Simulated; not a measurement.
**Single-point calculation of CsBr**

- system: CsBr (P4/mmm, 2 atoms in the cell)
- method: DFT, PBEsol, all-electron LAPW, Dirac equation with spin-orbit coupling; levels at fixed fractional wave vectors of a strained or displaced cell

The structure derives from an entry of the Crystallography Open Database. It belongs to a series of runs on one base structure; here: film at in-plane strain -0.02.

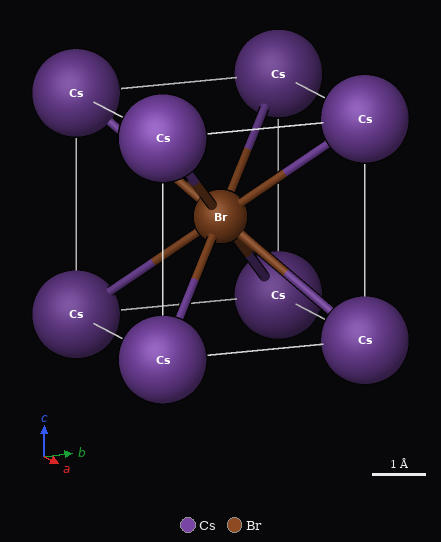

*The input geometry (ball-and-stick view of the cell of the calculation, seen slightly off an axis).*

Near neighbours in the crystal (not all of them lie inside the picture): Cs has 8 Br at 3.64 Å; Br has 8 Cs at 3.64 Å.

Input file:
```yaml
crystal:
  lattice:
    - [4.15537646417, 0.0, 0.0]
    - [0.0, 4.15537646417, 0.0]
    - [0.0, 0.0, 4.29106222627]
  atoms:
    - { symbol: Cs, position: [0.0, 0.0, 0.0] }
    - { symbol: Br, position: [0.5, 0.5, 0.5] }
kpoints:
  mp_grid: { grid: [6, 6, 6] }
scf:
  occupations: { method: fixed }
  convergence: { dr2_threshold: 1.0e-10 }
hamiltonian:
  xc: pbesol
  pseudopotentials: { kind: all_electron, lapw: { basis_error: 0.0005 } }
magnetization:
  noncollinear: true
  spin_orbit: true
output:
  forces: true
  stress: true
  eigenstates:
    kpoints:
      - [0.0, 0.0, 0.0]
      - [0.0, 0.5, 0.5]
      - [0.5, 0.0, 0.5]
      - [0.5, 0.5, 0.0]
      - [-0.5, -0.5, -0.5]
      - [0.0, -0.5, 0.0]
      - [0.0, 0.0, -0.5]
      - [-0.5, 0.0, 0.0]
  eigenvalues: true
```

Command:
```bash
dft run input.yaml --threads 1 --pin off --max-ram 3072MiB --backend cpu --events-out ev --progress --plain --runs-dir out
```

What the program printed:
```
LAPW: plane waves up to 5.527 Å⁻¹, error target 5.0e-4 eV per atom; Dirac's equation on spinors; Br in spheres of 1.794 Å, 23 of its electrons in bands; Cs in spheres of 1.845 Å, 27 of its electrons in bands (how accurate: hamiltonian.pseudopotentials.lapw.basis_error, Limitations)
Engine: dft, x86_64-unknown-linux-gnu
Pseudopotentials: kind: all_electron
Pseudopotential: Cs, LAPW, valence charge 27, lapw/all_electron/dirac/gaussian/Cs, Dirac's equation, gaussian nucleus
Pseudopotential: Br, LAPW, valence charge 23, lapw/all_electron/dirac/gaussian/Br, Dirac's equation, gaussian nucleus
Functional definition: PBEsol
  exchange = pbesol_x
  correlation = pbesol_c
davidson cushion auto → on  (no smearing: the cushion is to keep the highest requested band from converging to the state above it; pin scf.eigensolver.cushion to override)
non-collinear run that drives no moment, with spin-orbit: no starting moment large enough to seed its density (crystal.atoms[].spin), no starting occupations that ask for one, no magnetisation constraint and no magnetic field, so the semilocal B_xc is pinned to zero
Crystal: 2 atoms, lattice volume = 74.094 Å³
Basis set: ecut = 116.39569597049004 eV, 203 PW (Γ), exchange–correlation at level 2
Bands: 60, of which v1, the nominal top of the filled ones, is band 50 counted from 1 (49 counted from 0)
Symmetry: 16 space group operations + 16 with time reversal
Magnetic group: BNS 123.340 (UNI 1000), of the structure as read, at distance tolerance 4.2e-5 Å
k-points: 40 of 216
Non-local potential: Cs, projectors of the file, none
Non-local potential: Br, projectors of the file, none
Initial density: superposition of atomic densities (chi_scale 0.1, normalization cell, long waves kept (reshape's long-wave potential 0.00 eV rms))
Initial wavefunctions: plane waves of lowest kinetic energy (no species holds an atomic orbital)
Functional: x = pbesol(κ = 0.804, μ = 0.12345679012345678), c = pbesol(β = 0.046)
iter 1 solved again at ethr=5.88e-4 eV; its pass at ethr=1.00e-1 eV (dr2=2.94e-1 eV) is discarded
SCF iter   1: F=—  HF=-282778.976613 eV  |F-HF|=—  |Δ(HF+E_count)|=         —  Δρ=1.15e-2  dr2=2.94e-1  dr2_m=0.00e0 (ungated)  ethr=5.88e-4  |M|=0.00e0 ∫|m|=0.00e0 μB  β_m=0.30  ⟨swp⟩=3.0  Hψ=14294  notcnv=0
preconditioner: auto → Resta (q_TF=auto, 2.555 Å⁻¹)  ε∞=2.7  [insulator: Δε(μ)=4.938 eV  Ē_g=12.378 eV  n_scr=18 (ndim 8)  ℏωp=16.1 eV  f_vac=0.068  ε∞_Penn≈2.7]
spin=Noncollinear: Resta preconditioning applied to the charge; magnetization (m_x, m_y, m_z) channels mix plain (no charge-response kernel on spin).
SCF iter   2: F=—  HF=-282778.815068 eV  |F-HF|=—  |Δ(HF+E_count)|=   1.62e-1  Δρ=7.92e-3  dr2=1.46e-1  dr2_m=0.00e0 (ungated)  ethr=5.87e-4  |M|=0.00e0 ∫|m|=0.00e0 μB  β_m=0.46  ⟨swp⟩=2.1  Hψ=8172  notcnv=0
SCF iter   3: F=—  HF=-282778.752820 eV  |F-HF|=—  |Δ(HF+E_count)|=   6.22e-2  Δρ=3.49e-3  dr2=3.11e-2  dr2_m=0.00e0 (ungated)  ethr=2.93e-4  |M|=0.00e0 ∫|m|=0.00e0 μB  β_m=0.67  ⟨swp⟩=2.8  Hψ=7820  notcnv=0
iter 4 solved again at ethr=4.23e-6 eV; its pass at ethr=6.21e-5 eV (dr2=2.12e-3 eV) is discarded
SCF iter   4: F=—  HF=-282778.754337 eV  |F-HF|=—  |Δ(HF+E_count)|=         —  Δρ=9.00e-4  dr2=2.12e-3  dr2_m=0.00e0 (ungated)  ethr=4.23e-6  |M|=0.00e0 ∫|m|=0.00e0 μB  β_m=0.69  ⟨swp⟩=2.0  Hψ=13640  notcnv=0
the basis was enlarged: its passes take 245.4 KiB over the memory plan, 1 of 1 planned eigensolver slots
SCF iter   5: F=—  HF=-282778.754742 eV  |F-HF|=—  |Δ(HF+E_count)|=   4.06e-4  Δρ=2.07e-4  dr2=5.85e-5  dr2_m=0.00e0 (ungated)  ethr=4.23e-6  |M|=0.00e0 ∫|m|=0.00e0 μB  β_m=0.75  ⟨swp⟩=3.0  Hψ=8554  notcnv=0
SCF iter   6: F=—  HF=-282778.754824 eV  |F-HF|=—  |Δ(HF+E_count)|=   8.13e-5  Δρ=5.88e-5  dr2=2.35e-6  dr2_m=0.00e0 (ungated)  ethr=1.17e-7  |M|=0.00e0 ∫|m|=0.00e0 μB  β_m=0.70  ⟨swp⟩=3.2  Hψ=8722  notcnv=0
SCF iter   7: F=—  HF=-282778.754824 eV  |F-HF|=—  |Δ(HF+E_count)|=   2.47e-7  Δρ=3.02e-5  dr2=7.04e-7  dr2_m=0.00e0 (ungated)  ethr=4.70e-9  |M|=0.00e0 ∫|m|=0.00e0 μB  β_m=0.82  ⟨swp⟩=3.0  Hψ=8636  notcnv=0
SCF iter   8: F=—  HF=-282778.754825 eV  |F-HF|=—  |Δ(HF+E_count)|=   1.31e-6  Δρ=7.53e-6  dr2=6.98e-8  dr2_m=0.00e0 (ungated)  ethr=1.41e-9  |M|=0.00e0 ∫|m|=0.00e0 μB  β_m=0.91  ⟨swp⟩=3.2  Hψ=8966  notcnv=0
SCF iter   9: F=—  HF=-282778.754825 eV  |F-HF|=—  |Δ(HF+E_count)|=   8.75e-8  Δρ=1.21e-6  dr2=2.05e-9  dr2_m=0.00e0 (ungated)  ethr=1.40e-10  |M|=0.00e0 ∫|m|=0.00e0 μB  β_m=0.95  ⟨swp⟩=3.2  Hψ=9052  notcnv=0
SCF iter  10: F=-282778.754825 eV  HF=-282778.754825 eV  |F-HF|=5.82e-11  |Δ(HF+E_count)|=  3.49e-10  Δρ=2.23e-7  dr2=6.52e-11  dr2_m=0.00e0 (ungated)  ethr=1.00e-11 (applied; sched 4.10e-12)  |M|=0.00e0 ∫|m|=0.00e0 μB  ⟨swp⟩=3.0  Hψ=8575  notcnv=0
SCF 1 converged in 10 iterations: F = -282778.754825 eV  dr2 = 6.52e-11
```

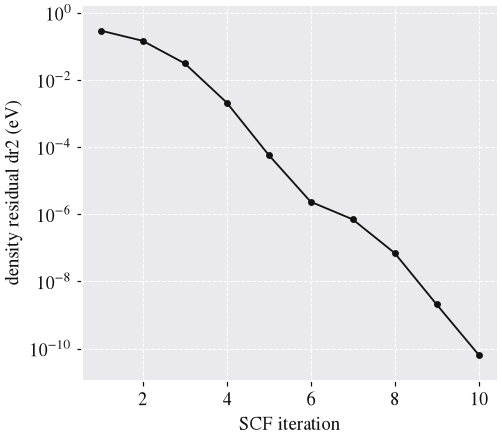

*Convergence of the self-consistent field: density residual dr2 against the SCF iteration.*

The residual falls at every step.

```
NSCF: frozen V_eff on 8 k-points
SCF converged after 10 iterations
Magnetization: |M| = 0.0000 μB,  M = (+0.0000, +0.0000, +0.0000) μB
Absolute magnetization: 0.0000 μB (∫|m|)
  site 0: m = (+0.0000, +0.0000, +0.0000) μB, |m| = 0.0000 μB  (R = 1.84 Å)
  site 1: m = (+0.0000, +0.0000, +0.0000) μB, |m| = 0.0000 μB  (R = 1.79 Å)
Free energy (F): -282778.754825 eV
Harris-Foulkes:  -282778.754825 eV  (|F-HF|=5.82e-11)
Internal energy: -282778.754825 eV  (E = F + TS)
E sigma→0 (E₀):  -282778.754825 eV
Fermi energy:    6.302636 eV
--- Per-component energies (eV) ---
  E_band       = -3391.341117
  E_kinetic    = 298293.149637
  E_xc         = -7624.822136
  E_electrostatic = -573447.082326  (all electrons and nuclei)
  E_smearing   = -0.000000  (= −TS)
  E_closure    = 0.000000  (closes the sum)
  E_atoms      = -282772.429058  (free atoms, spherical and without spin; not in F)
  Σ components = -282778.754825   (vs F -282778.754825, Δ=0.00e0)
  Basis errors (estimates in eV, not in F): energy 2.2e-4 per atom: plane waves 2.0e-4 (1.4e-4 summed), levels above the bands 0.0e0, relativity 2.3e-8, radial functions 1.9e-5, core shells 3.0e-7; eigenvalues (radial functions only) 2.4e-5; not estimated: angular momenta, meshes, grids; target (lapw.basis_error) 5.0e-4; muffin-tin radii Br 1.794 Å, Cs 1.845 Å
--- Forces (eV/Å), atoms counted from 1 ---
  atom   1  Cs    -0.00000000    -0.00000000     0.00000000
  atom   2  Br     0.00000000    -0.00000000     0.00000000
  max |Σ_I F_I| component: 2.63e-27 eV/Å
--- Stress (GPa, compression-positive) ---
        0.754010       0.000000       0.000000
        0.000000       0.754010       0.000000
        0.000000       0.000000       0.007205
  P = ⅓ Tr σ = 0.5051 GPa (5.051 kbar)
--- Band table (eV; the first three rows and the last of 40) ---
  k-point 0: bands = ["-206.4322", "-206.4322", "-163.3929", "-163.3929", "-156.7543", "-156.7543", "-156.5611", "-156.5611", "-156.5576", "-156.5576", "-142.9560", "-142.9560", "-142.9534", "-142.9534", "-62.1551", "-62.1551", "-62.1521", "-62.1521", "-59.8680", "-59.8680", "-59.8641", "-59.8641", "-59.8641", "-59.8641", "-52.9224", "-52.9224", "-52.9187", "-52.9187", "-51.8377", "-51.8377", "-51.8365", "-51.8365", "-51.8330", "-51.8330", "-13.5869", "-13.5869", "-6.4097", "-6.4097", "-1.3046", "-1.3046", "0.3165", "0.3165", "0.3788", "0.3788", "5.6727", "5.6727", "6.2302", "6.2302", "6.3026", "6.3026", "10.5925", "10.5925", "10.7859", "10.7859", "10.8276", "10.8276", "15.2475", "15.2475", "15.2974", "15.2974"]
  k-point 1: bands = ["-206.4322", "-206.4322", "-163.3929", "-163.3929", "-156.7543", "-156.7543", "-156.5611", "-156.5611", "-156.5576", "-156.5576", "-142.9560", "-142.9560", "-142.9534", "-142.9534", "-62.1551", "-62.1551", "-62.1521", "-62.1521", "-59.8680", "-59.8680", "-59.8641", "-59.8641", "-59.8641", "-59.8641", "-52.9224", "-52.9224", "-52.9187", "-52.9187", "-51.8377", "-51.8377", "-51.8365", "-51.8365", "-51.8330", "-51.8330", "-13.5721", "-13.5721", "-6.4226", "-6.4226", "-1.3156", "-1.3156", "0.2667", "0.2667", "0.4126", "0.4126", "5.4094", "5.4094", "5.9910", "5.9910", "6.2270", "6.2270", "11.0025", "11.0025", "11.2945", "11.2945", "11.3926", "11.3926", "15.1468", "15.1468", "15.2100", "15.2100"]
  k-point 2: bands = ["-206.4322", "-206.4322", "-163.3929", "-163.3929", "-156.7543", "-156.7543", "-156.5611", "-156.5611", "-156.5576", "-156.5576", "-142.9560", "-142.9560", "-142.9534", "-142.9534", "-62.1551", "-62.1551", "-62.1521", "-62.1521", "-59.8680", "-59.8680", "-59.8641", "-59.8641", "-59.8641", "-59.8641", "-52.9224", "-52.9224", "-52.9187", "-52.9187", "-51.8377", "-51.8377", "-51.8365", "-51.8365", "-51.8330", "-51.8330", "-13.5422", "-13.5422", "-6.4507", "-6.4507", "-1.3403", "-1.3403", "0.1922", "0.1922", "0.4824", "0.4824", "4.8122", "4.8122", "5.7792", "5.7792", "6.0720", "6.0720", "11.4682", "11.4682", "12.6355", "12.6355", "12.8907", "12.8907", "14.8269", "14.8269", "15.1456", "15.1456"]
  k-point 39: bands = ["-206.4322", "-206.4322", "-163.3929", "-163.3929", "-156.7543", "-156.7543", "-156.5611", "-156.5611", "-156.5576", "-156.5576", "-142.9560", "-142.9560", "-142.9534", "-142.9534", "-62.1551", "-62.1551", "-62.1520", "-62.1520", "-59.8679", "-59.8679", "-59.8641", "-59.8641", "-59.8641", "-59.8641", "-52.9224", "-52.9224", "-52.9187", "-52.9187", "-51.8377", "-51.8377", "-51.8365", "-51.8365", "-51.8330", "-51.8330", "-13.3961", "-13.3961", "-6.1977", "-6.1977", "-1.7154", "-1.7154", "-0.2132", "-0.2132", "-0.1228", "-0.1228", "4.4414", "4.4414", "4.7981", "4.7981", "4.8243", "4.8243", "14.3718", "14.3718", "14.6799", "14.6799", "14.7742", "14.7742", "14.9234", "14.9234", "15.5141", "15.5141"]
```

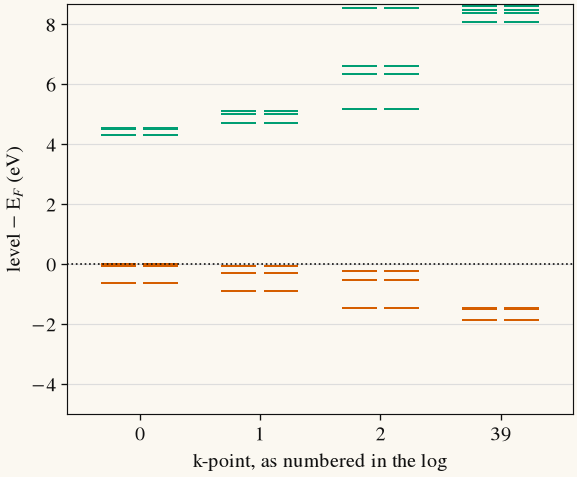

*Kohn–Sham levels near the Fermi level (dotted) at the few k-points that the log prints; levels within 0.02 eV of each other stand side by side.*

Among these points the highest filled and lowest empty levels are 4.29 eV apart, which is the gap on the mesh.

Results in brief:

- outcome: converged
- space group (tolerance 0.01 Å): P4/mmm (123)
- electrons in bands (core shells apart): 50
- free energy: −282778.7548 eV
- Fermi energy: 6.303 eV
- gap on the k-point mesh: 4.29 eV
- net moment of the cell: 0.00 μB
- integrated absolute moment: 0.00 μB
- pressure: 0.51 GPa
- largest force (length of the vector): under 0.001 eV/Å
- hardware: 1 thread of Intel Xeon @ 2.90GHz (Ice Lake), 64 GiB of memory available, shared host
- wall time: 89 s
- peak memory: 0.52 GiB
